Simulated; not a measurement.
## Energy of Sr along a strain of the cell

System: Sr (I4/mmm, 1 atom in the cell).
Method: DFT r2SCAN, scalar-relativistic, plane waves, PAW, no spin polarisation.

The 9 runs differ only in the geometry, by a strain of the cell at fixed fractional positions. Against run 5, the strain is εyy = η. The structure derives from an entry of the Crystallography Open Database.

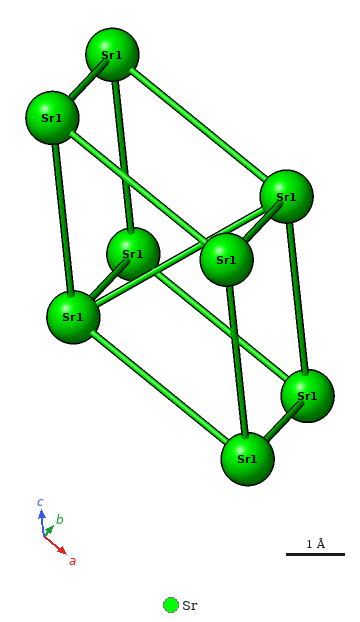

Figure 1. The structure of run 5 (ball-and-stick view of the cell of the calculation, seen slightly off an axis; atoms are numbered from 1 in the order of the input). An atom can appear more than once, as a periodic image.

### Input of run 5
```yaml
crystal:
  lattice:
    - [-2.425, 2.5159375, 2.425]
    - [2.425, -2.5159375, 2.425]
    - [2.425, 2.5159375, -2.425]
  atoms:
    - { symbol: Sr, position: [0.0, 0.0, 0.0] }
basis:
  ecutwfc: 500
kpoints:
  mp_grid: { grid: [14, 14, 14] }
hamiltonian:
  xc: r2scan
scf:
  occupations: { method: gaussian, width: 0.15 }
output:
  forces: true
  stress: true
  eigenvalues: true
```

Command:
```bash
dft run input.yaml --threads 1 --pin off --max-ram 2560MiB --backend cpu --events-out ev --progress --plain --runs-dir out
```

Lattice vectors (Å) and fractional positions of run 5:
```
  -2.425000    2.515938    2.425000
   2.425000   -2.515938    2.425000
   2.425000    2.515938   -2.425000
Sr  0.000000  0.000000  0.000000
```

Run 3 differs from it as follows:
```diff
-    - [-2.425, 2.5159375, 2.425]
-    - [2.425, -2.5159375, 2.425]
-    - [2.425, 2.5159375, -2.425]
+    - [-2.425, 2.243125, 2.425]
+    - [2.425, -2.243125, 2.425]
+    - [2.425, 2.243125, -2.425]
```

### Results, with one run withheld

| run | strain parameter η (%) | free energy per atom, from the lowest run given (meV) | pressure (GPa) |
| --- | --- | --- | --- |
| 1 | −18.0723 | 62.98 | 2.21 |
| 2 | −14.4578 | 27.83 | 1.42 |
| 3 | −10.8434 | ? | ? |
| 4 | −7.2289 | 0.00 | 0.22 |
| 5 | 0.0000 | 4.66 | −0.54 |
| 6 | 3.6145 | 13.41 | −0.85 |
| 7 | 7.2289 | 25.63 | −1.14 |
| 8 | 9.0313 | 32.93 | −1.27 |
| 9 | 10.8434 | 41.03 | −1.39 |

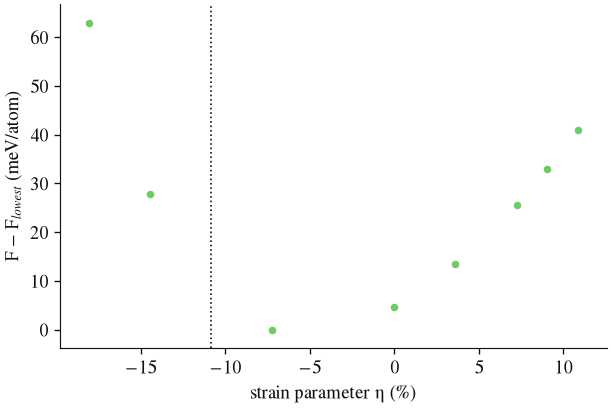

Figure 2. Free energy per atom of the runs given; the dotted line marks run 3.

Estimate the energy of run 3 from the others.

A cubic polynomial in the coordinate, fitted to the 8 runs given, misses them by at most 1.52 meV per atom. With x = η + 1.1301, it reads F = 1.3954 + 1.822 x + 0.2012 x² − 0.0069676 x³ (meV per atom). At run 3 it gives 9.07 meV per atom, and the run itself gives 8.13. The fit has its minimum at η = −4.9141 %. The fit misses that run by 0.94 meV per atom.

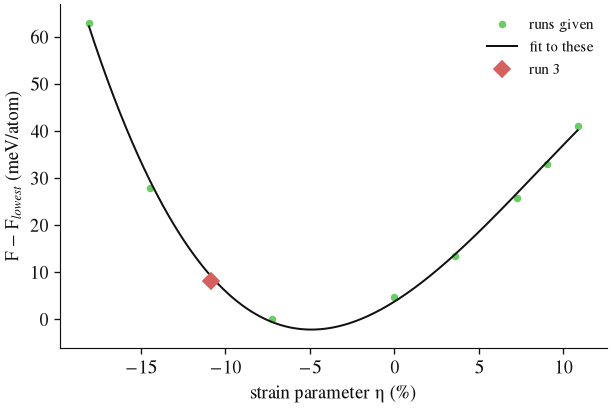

Figure 3. The fit and the withheld run.

### Output, shortened to warnings, some set-up lines, iterations and results (run 3)
```
Basis set: ecut = 500 eV, 1353 PW (Γ), exchange–correlation on 120×120×120 points (64 copies of the dense FFT grid, shifted against one another)
Symmetry: 16 space group operations
k-points: 244 of 2744
Initial density: superposition of atomic densities (neutral atoms: chi_scale 0, normalization atom), corrected by the library's trained network
[...]
SCF iter   1: F=—  HF=-3555.073824 eV  |F-HF|=—  |Δ(HF+E_count)|=         —  Δρ=2.47e-3  dr2=4.04e-3  dr2_τ=2.19e-3  ethr=1.77e-3  ⟨swp⟩=6.3  Hψ=19800  notcnv=0
SCF iter   2: F=—  HF=-3555.101385 eV  |F-HF|=—  |Δ(HF+E_count)|=   2.76e-2  Δρ=1.92e-3  dr2=2.24e-3  dr2_τ=8.20e-5  ethr=4.04e-5  ⟨swp⟩=2.0  Hψ=6243  notcnv=0
SCF iter   3: F=—  HF=-3555.101953 eV  |F-HF|=—  |Δ(HF+E_count)|=   5.68e-4  Δρ=4.66e-4  dr2=2.13e-4  dr2_τ=4.63e-5  ethr=2.24e-5  ⟨swp⟩=2.4  Hψ=3323  notcnv=0
SCF iter   4: F=—  HF=-3555.102013 eV  |F-HF|=—  |Δ(HF+E_count)|=   6.01e-5  Δρ=2.30e-4  dr2=1.48e-5  dr2_τ=1.87e-6  ethr=2.13e-6  ⟨swp⟩=2.1  Hψ=3453  notcnv=0
SCF iter   5: F=—  HF=-3555.102015 eV  |F-HF|=—  |Δ(HF+E_count)|=   1.56e-6  Δρ=3.21e-5  dr2=4.21e-7  dr2_τ=3.37e-8  ethr=1.48e-7  ⟨swp⟩=2.0  Hψ=2687  notcnv=0
SCF iter   6: F=-3555.102015 eV  HF=-3555.102015 eV  |F-HF|=9.58e-8  |Δ(HF+E_count)|=   1.93e-8  Δρ=1.36e-5  dr2=5.68e-8  dr2_τ=1.60e-8  ethr=1.00e-9  ⟨swp⟩=8.1  Hψ=13716  …
SCF 1 converged in 6 iterations: F = -3555.102015 eV  dr2 = 5.68e-8
SCF converged after 6 iterations
Free energy (F): -3555.102015 eV
Harris-Foulkes:  -3555.102015 eV  (|F-HF|=9.58e-8)
Internal energy: -3555.087167 eV  (E = F + TS)
E sigma→0 (E₀):  -3555.094591 eV
Entropy (-TS):   -0.014848 eV (-14.848 meV/atom)
Fermi energy:    5.384853 eV
--- Per-component energies (eV) ---
  E_band       = -139.630574
  E_kinetic    = 242.355701
  E_local      = -758.712738  (includes V_loc(G=0)·N_el)
  E_nonlocal   = 202.091119
  E_hartree    = 190.722268
  E_xc         = -161.297962
  E_vxc        = -174.454392  (∫ρ·V_xc dr)
  E_paw        = -2715.721036  (= ΣΔE_a)
  E_vpaw       = -41.674913  (= ΣTr[D̂ρ^β])
  E_aug_tail   = -0.000001  (compensation charges beyond the density's cutoff)
  E_vtau       = 9.318464  (kinetic-family band-sum trace: ∫τ·v_τ [+ j·A + Jᵃ·Aᵃ] dr)
  E_ewald      = -554.378482
  E_core_change = -0.146037  (= ΣΔE_core)
  E_smearing   = -0.014848  (= −TS)
  E_closure    = 0.000000  (closes the sum)
  Σ components = -3555.102015   (vs F -3555.102015, Δ=0.00e0)
--- Forces (eV/Å), atoms counted from 1 ---
  atom   1  Sr    -0.00000000     0.00000000     0.00000000
  max |Σ_I F_I| component: 2.47e-32 eV/Å
--- Stress (GPa, compression-positive) ---
        0.633816       0.000000       0.000000
        0.000000       0.995213       0.000000
        0.000000       0.000000       0.633816
  P = ⅓ Tr σ = 0.7543 GPa (7.543 kbar)
```

Time and hardware: 9 timed runs behind this (r2SCAN single point) needed 17 to 24 s of wall time each (median 21 s), on one thread of Arm Neoverse V1. The hosts were shared with other jobs. The program was a development build.
